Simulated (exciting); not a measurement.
# Li2CO3: the C K edge from the Bethe–Salpeter equation, part 2 of 2

How far do the exchange and direct terms reshape the C K edge of Li2CO3?

exciting sodium; X-ray absorption, core-level Bethe-Salpeter equation, exchange and statically screened direct term, Tamm-Dancoff, all-electron LAPW+lo LDA.

So far. Step 6 (Exchange alone): Maxima (height): 1.3 eV (0.29), 2.6 eV (0.35), 9.9 eV (0.24), 12.8 eV (0.48) and 14.5 eV (0.51); 1 lower ones aren't listed. Against the independent-particle run the r.m.s. difference is 16 %. The highest maximum lies at 14.5 eV (0.51), against 12.7 eV (0.50). Step 7 (Ground state with other settings): Against the second ground state the total energy moves by 1195 meV an atom and the gap by 0.02 eV.

## (8) Another input

In this try the input is made faulty on purpose, to show what that does.

The input, input.xml:

```
<input>
  <title>Li2CO3</title>
  <structure speciespath="." autormt="false" epslat="1.0e-5">
    <crystal>
      <basevect>8.4221297381 0.0000000000 0.0000000000</basevect>
      <basevect>-4.2110648690 7.2937783071 0.0000000000</basevect>
      <basevect>0.0000000000 0.0000000000 9.6856022774</basevect>
    </crystal>
    <species speciesfile="O.xml" rmt="1.189">
      <atom coord="0.0000000000 0.7089000000 0.7500000000"/>
      <atom coord="0.7089000000 0.7089000000 0.2500000000"/>
      <atom coord="0.7089000000 0.0000000000 0.7500000000"/>
      <atom coord="0.0000000000 0.2911000000 0.2500000000"/>
      <atom coord="0.2911000000 0.2911000000 0.7500000000"/>
      <atom coord="0.2911000000 0.0000000000 0.2500000000"/>
    </species>
    <species speciesfile="C.xml" rmt="1.189">
      <atom coord="0.0000000000 0.0000000000 0.7500000000"/>
      <atom coord="0.0000000000 0.0000000000 0.2500000000"/>
    </species>
    <species speciesfile="Li.xml" rmt="1.724">
      <atom coord="0.3333333333 0.6666666667 0.5000000000"/>
      <atom coord="0.6666666667 0.3333333333 0.0000000000"/>
      <atom coord="0.6666666667 0.3333333333 0.5000000000"/>
      <atom coord="0.3333333333 0.6666666667 0.0000000000"/>
    </species>
  </structure>
  <groundstate do="skip" xctype="LDA_PW" ngridk="4 4 3" rgkmax="4.5" gmaxvr="14" nempty="8" swidth="0.001" maxscl="100" epsengy="1e-5"/>
  <xs xstype="BSE" ngridk="3 3 3" ngridq="3 3 3" vkloff="0.097 0.273 0.493" rgkmax="4.5" nempty="35" gqmax="3" lmaxapwwf="5" lmaxemat="2" broad="0.01654" tevout="true">
    <energywindow intv="9.441 11.058" points="439"/>
    <screening screentype="full" nempty="59"/>
    <BSE xas="true" xasspecies="2" xasatom="1" xasedge="K" bsetype="singlet" nstlxas="1 31"/>
    <qpointset>
      <qpoint>0 0 0</qpoint>
    </qpointset>
    <plan>
      <doonly task="xsgeneigvec"/>
      <doonly task="writepmatxs"/>
      <doonly task="scrgeneigvec"/>
      <doonly task="scrwritepmat"/>
      <doonly task="screen"/>
      <doonly task="scrcoulint"/>
      <doonly task="exccoulint"/>
    </plan>
  </xs>
</input>
```

The run is started by

```bash
$ OMP_NUM_THREADS=1 mpirun -n 2 exciting
```

Numbers of over 12 decimals in the logs are rounded to 6 here.

What it wrote:

```text
| EXCITING SODIUM started for task xsgeneigvec ( 301)                          =
One-shot GS runs for BSE calculations
One-shot GS runs for k+qmt/2 grids
Info(xsgeneigvec): Generating eigenvectors for Q-point      1
Info(xsgeneigvec): Generation of eigenvectors finished
| EXCITING SODIUM started for task writepmatxs ( 320)                          =
Info(writepmatxs): Momentum matrix elements finished
| EXCITING SODIUM started for task scrgeneigvec ( 401)                         =
One-shot GS runs for BSE calculations
One-shot GS runs for k+qmt/2 grids
Info(xsgeneigvec): Generating eigenvectors for Q-point      1
Using screening GS parameters.
Info(xsgeneigvec): Generation of eigenvectors finished
| EXCITING SODIUM started for task scrwritepmat ( 420)                         =
Info(writepmatxs): Momentum matrix elements finished
Info(scrwritepmat): Momentum matrix elements for screening finished
| EXCITING SODIUM started for task screen ( 430)                               =
Info(screenlauncher): Calculating screening for unshifted q-grid.
Info(screenlauncher): Number of q points:       6
Info(screenlauncher): lowest (partially)  unoccupied state:     29
Info(screenlauncher): highest (partially) occupied state  :     28
Info(screenlauncher): number of occupied states considered:   28
Info(screenlauncher): number of unoccupied states considered:   60
Info(screenlauncher): Starting loop over q-points
Info(screenlauncher): Screening for unshifted q-grid finished
Info(screenlauncher): Screening finished
| EXCITING SODIUM started for task scrcoulint ( 440)                           =
Info(scrcoulintlauncher): Setting up screened Coulomb interaction matrix W.
Info(scrcoulintlauncher): Using momentum transfer vectors from list :   1 to  1
Info(scrcoulintlauncher): Calculating screened Coulomb interaction matrix W
Info(scrcoulintlauncher): Momentum transfer list index: iqmt=  1
Info(scrcoulintlauncher): Momentum transfer: vqmtl=   0.000   0.000   0.000
Info(scrcoulintlauncher): Calculating RR block of W
Info(scrcoulint): Inspecting occupations...
Info(setranges_modxs): Number of non-reduced k-points:       27
Info(setranges_modxs): Number of states considered:       64
Info(setranges_modxs): Number of (partially) occupied states:        2
Info(setranges_modxs): Highest (partially) occupied states:       28
Info(setranges_modxs): Number of (partially) unoccupied states:       36
Info(setranges_modxs): Lowest (partially) unoccupied states:       29
Info(scrcoulint): Selecting transitions...
Info(select_transitions): Inspecting transitions in the  band interval:
  lowest occupied state:   1
  highest occupied state:   2
  lowest unoccupied state:  29
  highest unoccupied state:  59
  Opening gap with a scissor of:      0.000/H      0.000/eV
Info(select_transitions): Number of participating transitions:    1674
Info(scrcoulint): Size of file SCCLI will be about     0.021652 GB
Info(scrcoulint): Using q-grid
Info(scrcoulint): Number of reduced q-points:      6
Info(scrcoulint): Number of non-reduced q-points:     27
Info(scrcoulint): Calculating W(G1,G2,qr) fourier coefficients
Info(scrcoulint): Calculating W matrix elements
Info(scrcoulintlauncher): Screened coulomb interaction finished for iqmt=   1
| EXCITING SODIUM started for task exccoulint ( 441)                           =
Info(exccoulintlauncher): Setting up exchange interaction matrix V.
Info(exccoulintlauncher): Using momentum transfer vectors from list :   1 to  1
Info(exccoulintlauncher):Calculating exchange interaction matrix V
Info(exccoulintlauncher): Momentum transfer list index: iqmt=  1
Info(exccoulintlauncher): Momentum transfer: vqmtl=   0.000   0.000   0.000
Info(exccoulintlauncher): Calculating RR block of V
Info(exccoulint): Inspecting occupations...
Info(setranges_modxs): Number of non-reduced k-points:       27
Info(setranges_modxs): Number of states considered:       64
Info(setranges_modxs): Number of (partially) occupied states:        2
Info(setranges_modxs): Highest (partially) occupied states:       28
Info(setranges_modxs): Number of (partially) unoccupied states:       36
Info(setranges_modxs): Lowest (partially) unoccupied states:       29
Info(exccoulint): Selecting transitions...
Info(select_transitions): Inspecting transitions in the  band interval:
  lowest occupied state:   1
  highest occupied state:   2
  lowest unoccupied state:  29
  highest unoccupied state:  59
  Opening gap with a scissor of:      0.000/H      0.000/eV
Info(select_transitions): Number of participating transitions:    1674
Info(exccoulint): Size of file EXCLI will be about     0.021652 GB
```

It took 9.3 min on 2 MPI ranks of Arm Neoverse V2, shared host.

The run was cut off at its time limit.

What this input changed: basis cutoff rgkmax from 6.5 to 4.5.

## (9) The levels of theory side by side

| level | curve passes 0.15 (eV) | highest maximum (eV) | its height |
| --- | --- | --- | --- |
| IP | 0.0 | 12.7 | 0.50 |
| RPA | 0.3 | 14.5 | 0.51 |
| singlet | -6.3 | 3.6 | 1.00 |

| E (eV) | IP | RPA | singlet |
| --- | --- | --- | --- |
| -8.0 | 0.00 | 0.00 | 0.03 |
| -7.0 | 0.00 | 0.00 | 0.06 |
| -6.0 | 0.00 | 0.00 | 0.29 |
| -5.0 | 0.01 | 0.00 | 0.50 |
| -4.0 | 0.01 | 0.01 | 0.09 |
| -3.0 | 0.01 | 0.01 | 0.04 |
| -2.0 | 0.02 | 0.01 | 0.03 |
| -1.0 | 0.03 | 0.03 | 0.04 |
| 0.0 | 0.14 | 0.10 | 0.05 |
| 1.0 | 0.29 | 0.23 | 0.07 |
| 2.0 | 0.22 | 0.21 | 0.16 |
| 3.0 | 0.15 | 0.22 | 0.80 |
| 4.0 | 0.07 | 0.08 | 0.72 |
| 5.0 | 0.04 | 0.05 | 0.24 |
| 6.0 | 0.06 | 0.06 | 0.19 |
| 7.0 | 0.12 | 0.11 | 0.13 |
| 8.0 | 0.15 | 0.14 | 0.11 |
| 9.0 | 0.23 | 0.19 | 0.11 |
| 10.0 | 0.26 | 0.23 | 0.08 |
| 11.0 | 0.22 | 0.20 | 0.06 |
| 12.0 | 0.36 | 0.30 | 0.06 |
| 13.0 | 0.44 | 0.45 | 0.04 |
| 14.0 | 0.41 | 0.41 | 0.04 |
| 15.0 | 0.30 | 0.39 | 0.04 |

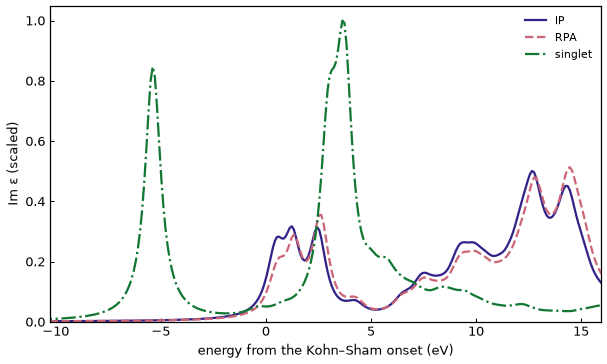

The spectrum at each level.

## (10) What came out

```yaml
absorber_and_edge: C K, atom 7
surroundings: 3 O at 1.30 Å (trigonal planar, site symmetry -62m)
first_bright_state: -5.37 eV from the Kohn–Sham onset, on this mesh
highest_maximum: 3.6 eV
cost_of_the_bse_run: 26 min on 2 MPI ranks of Arm Neoverse V2, shared host; the last task ran on as many threads
```

What this shows: Is a core exciton bound? Yes on this mesh: the first bright state (over 5 % of the brightest) lies at -5.37 eV from the Kohn–Sham onset and at -5.59 eV from the lowest bare transition of its own mesh; weaker or dark states reach down to -5.74 eV. Exchange alone changes the independent-particle spectrum by 16 % r.m.s. With 27 k points the binding energies are rough, and fine structure above the first lines is partly noise of the mesh. The kernel cutoff is low for a compact core orbital, so the effect of exchange is a lower bound. The zero comes from the unshifted 4×4×3 ground-state mesh; it is exact only where the band minimum lies on that mesh. The Kohn–Sham onset, 268 eV, is no photon energy (tabulated edge of the element: 284.2 eV): the scale needs a rigid shift. No quasiparticle correction widens the gap or stretches the bands. Vibrations and energy-dependent lifetimes are left out. The structure is a published determination, not relaxed.

[Banner, clock and machine lines of the logs are left out without a mark of their own.]

[Logs are printed without paths, hosts, clocks, repeated set-up lines and the standing remarks that a program may print on its own settings, such as how far it seeks lower states.]

[Hosts, paths, dates, database ids (printed as entryN), source tags and the programs' standing remarks are cut or masked in the printed files.]
